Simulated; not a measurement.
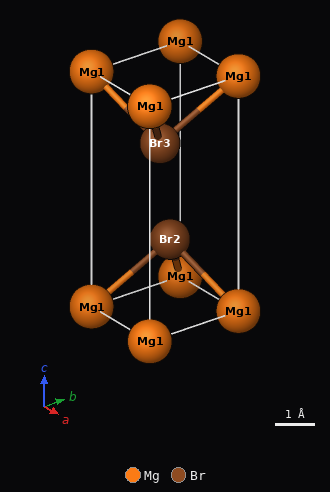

The input geometry (ball-and-stick view of the cell of the calculation, seen slightly off an axis; atoms are numbered from 1 in the order of the input).

**MgBr₂: single-point calculation**

- system: MgBr₂ (P-3m1, 3 atoms in the cell)
- method: DFT PBE+D3(BJ), scalar-relativistic, plane waves, PAW, no spin polarisation

The structure derives from an entry of the Crystallography Open Database. Figures and captions count atoms from 1; the log counts them from 0 in places.

## Input
```yaml
crystal:
  lattice:
    - [3.81, 0.0, 0.0]
    - [-1.905, 3.2995567884, 0.0]
    - [0.0, 0.0, 6.26]
  atoms:
    - { symbol: Mg, position: [0.0, 0.0, 0.0] }
    - { symbol: Br, position: [0.3333333333, 0.6666666667, 0.25] }
    - { symbol: Br, position: [0.6666666667, 0.3333333333, 0.75] }
basis:
  ecutwfc: 420
kpoints:
  mp_grid: { grid: [6, 6, 4] }
hamiltonian:
  xc: pbe
  dispersion: d3bj
scf:
  occupations: { method: gaussian, width: 0.1 }
output:
  forces: true
  stress: true
  eigenvalues: true
```

Machine: 1 thread of Intel Xeon (Sapphire Rapids), 64 GiB of memory available, shared host.

Command:
```bash
dft run input.yaml --threads 1 --pin off --max-ram 2560MiB --backend cpu --events-out ev --progress --plain --runs-dir out
```

## The program's output
```
Engine: dft, x86_64-unknown-linux-gnu
Pseudopotentials: kind: paw
Pseudopotential: Mg, paw, valence charge 10, recommended cutoff 420 eV (normal), Mg.paw
Pseudopotential: Br, paw, valence charge 7, recommended cutoff 420 eV (normal), Br.paw
Functional definition: PBE
  parameter kappa = 0.804
  parameter beta = 0.06672455060314922
  exchange = pbe_x(kappa = kappa, mu = beta*pi^2/3)
  correlation = pbe_c(beta = beta)
Crystal: 3 atoms, lattice volume = 78.696 Å³
Basis set: ecut = 420 eV, 1521 PW (Γ), exchange–correlation on 54×54×90 points (8 copies of the dense FFT grid, shifted against one another)
Bands: 16, of which v1, the nominal top of the filled ones, is band 12 counted from 1 (11 counted from 0)
Symmetry: 12 space group operations
Space group: P-3m1 (ITA 164), of the structure as read, at distance tolerance 4.3e-5 Å
k-points: 24 of 144
Non-local potential: Mg, projectors of the file, l = 0: 3, l = 1: 2, l = 2: 1
Non-local potential: Br, projectors of the file, l = 0: 2, l = 1: 2, l = 2: 2
PAW form: soft (Blöchl's): semilocal exchange-correlation on the pseudo side does not see the compensation charge
PAW one-centre angular grid: Mg, 110 points (default); XC on 64 Gauss nodes
PAW one-centre angular grid: Br, 110 points (default); XC on 64 Gauss nodes
Initial density: superposition of atomic densities (neutral atoms: chi_scale 0, normalization atom), corrected by the library's trained network
Initial wavefunctions: pseudopotential atomic-orbital guess
Functional: x = pbe(κ = 0.804, μ = 0.2195149727645171), c = pbe(β = 0.06672455060314922)
SCF iter   1: F=—  HF=-7495.410022 eV  |F-HF|=—  |Δ(HF+E_count)|=         —  Δρ=4.90e-4  dr2=1.29e-4  ethr=1.77e-3  ⟨swp⟩=7.4  Hψ=2207  notcnv=0
preconditioner: auto → Resta (q_TF=auto, 2.238 Å⁻¹)  ε∞=3.0  [insulator: Δε(μ)=4.266 eV  Ē_g=11.794 eV  σ=0.100 eV  W_gap=1.00  n_scr=22 (ndim 8)  ℏωp=16.7 eV  f_vac=0.025  D(μ)=0.00/eV (n_scr^D=0)  ε∞_Penn≈3.0]
SCF iter   2: F=—  HF=-7495.409952 eV  |F-HF|=—  |Δ(HF+E_count)|=   6.97e-5  Δρ=3.46e-4  dr2=8.09e-5  ethr=5.37e-7  ⟨swp⟩=3.2  Hψ=1067  notcnv=0
SCF iter   3: F=—  HF=-7495.409982 eV  |F-HF|=—  |Δ(HF+E_count)|=   2.97e-5  Δρ=1.06e-4  dr2=4.28e-6  ethr=3.37e-7  ⟨swp⟩=2.0  Hψ=552  notcnv=0
SCF iter   4: F=—  HF=-7495.409991 eV  |F-HF|=—  |Δ(HF+E_count)|=   9.26e-6  Δρ=2.31e-5  dr2=2.74e-7  ethr=1.78e-8  ⟨swp⟩=2.0  Hψ=576  notcnv=0
iter 5 did not close the SCF: its close was put off for the readings that it lacked (scf_convergence_deferred on its scf_iter line)
SCF iter   5: F=-7495.409991 eV  HF=-7495.409991 eV  |F-HF|=6.01e-8  |Δ(HF+E_count)|=   3.44e-7  Δρ=1.02e-5  dr2=8.06e-8  ethr=1.14e-9  ⟨swp⟩=2.1  Hψ=659  notcnv=0
SCF iter   6: F=-7495.409991 eV  HF=-7495.409991 eV  |F-HF|=1.33e-8  |Δ(HF+E_count)|=   1.56e-8  Δρ=4.78e-6  dr2=2.06e-8  ethr=3.36e-10  ⟨swp⟩=3.5  Hψ=1652  notcnv=0
SCF 1 converged in 6 iterations: F = -7495.409991 eV  dr2 = 2.06e-8
  greatest PAW one-centre occupation: 1.000 electrons in one spin orbital (limit 2), on the Mg atom at site 0 (counted from 0), in its partial waves of l = 0
SCF converged after 6 iterations
Free energy (F): -7495.409991 eV
Harris-Foulkes:  -7495.409991 eV  (|F-HF|=1.33e-8)
Internal energy: -7495.409991 eV  (E = F + TS)
E sigma→0 (E₀):  -7495.409991 eV
Fermi energy:    5.004468 eV
--- Per-component energies (eV) ---
  E_band       = -398.516513
  E_kinetic    = 343.765326
  E_local      = -2330.534921  (includes V_loc(G=0)·N_el)
  E_nonlocal   = 236.091973
  E_hartree    = 825.033712
  E_xc         = -558.698549
  E_vxc        = -245.482648  (∫ρ·V_xc dr)
  E_paw        = -4786.303002  (= ΣΔE_a)
  E_vpaw       = -52.424769  (= ΣTr[D̂ρ^β])
  E_aug_tail   = -0.000008  (compensation charges beyond the density's cutoff)
  E_ewald      = -1223.972271
  E_disp       = -0.792252  (pairwise vdW)
  E_smearing   = -0.000000  (= −TS)
  E_closure    = -0.000000  (closes the sum)
  Σ components = -7495.409991   (vs F -7495.409991, Δ=0.00e0)
--- Forces (eV/Å), atoms counted from 1 ---
  atom   1  Mg     0.00000000     0.00000000     0.00000000
  atom   2  Br     0.00000000     0.00000000    -0.34123978
  atom   3  Br    -0.00000000    -0.00000000     0.34123978
  max |Σ_I F_I| component: 5.55e-17 eV/Å
--- Stress (GPa, compression-positive) ---
       -0.538275       0.000000       0.000000
        0.000000      -0.538275       0.000000
        0.000000       0.000000      -1.566255
  P = ⅓ Tr σ = -0.8809 GPa (-8.809 kbar)
--- Band table (eV; the first three rows and the last of 24) ---
  k-point 0: bands = ["-71.5566", "-38.3107", "-38.3107", "-38.3071", "-10.9502", "-10.3086", "-0.6435", "2.4297", "2.4297", "2.8165", "2.8165", "2.8696", "7.1393", "8.8946", "11.8964", "11.8964"]
  k-point 1: bands = ["-71.5566", "-38.3107", "-38.3107", "-38.3071", "-10.8802", "-10.3966", "-0.3146", "2.2065", "2.4743", "2.4743", "2.7693", "2.7693", "7.7685", "8.9264", "11.7825", "11.7825"]
  k-point 2: bands = ["-71.5566", "-38.3107", "-38.3107", "-38.3071", "-10.7679", "-10.5268", "0.2371", "1.3913", "2.5426", "2.5426", "2.6984", "2.6984", "8.4611", "8.8673", "11.6946", "11.6946"]
  k-point 23: bands = ["-71.5564", "-38.3128", "-38.3128", "-38.3065", "-10.1575", "-10.1575", "0.0348", "0.1817", "0.1817", "0.7480", "2.3362", "2.3362", "9.3475", "10.0323", "10.0323", "12.3516"]
```

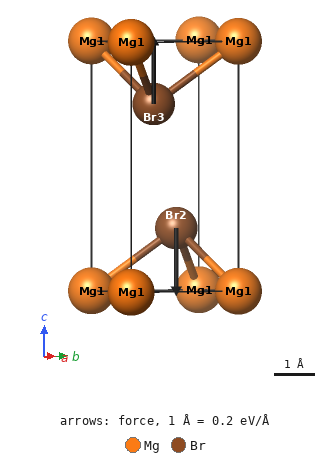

Forces on the atoms as black arrows (ball-and-stick view of the cell of the calculation, seen at an oblique angle; atoms are numbered from 1 in the order of the input). The largest act on Br2, Br3 (0.34 eV/Å). The geometry is not a stationary point of this energy.

## Summary

| quantity | value |
| --- | --- |
| outcome | converged |
| space group (tolerance 0.01 Å) | P-3m1 (164) |
| electrons treated | 24 |
| free energy | −7495.4100 eV |
| Fermi energy | 5.004 eV |
| gap on the k-point mesh | 4.27 eV |
| pressure | −0.88 GPa |
| largest force (length of the vector) | 0.341 eV/Å |
| wall time | 1.2 s |
| peak memory | 0.37 GiB |
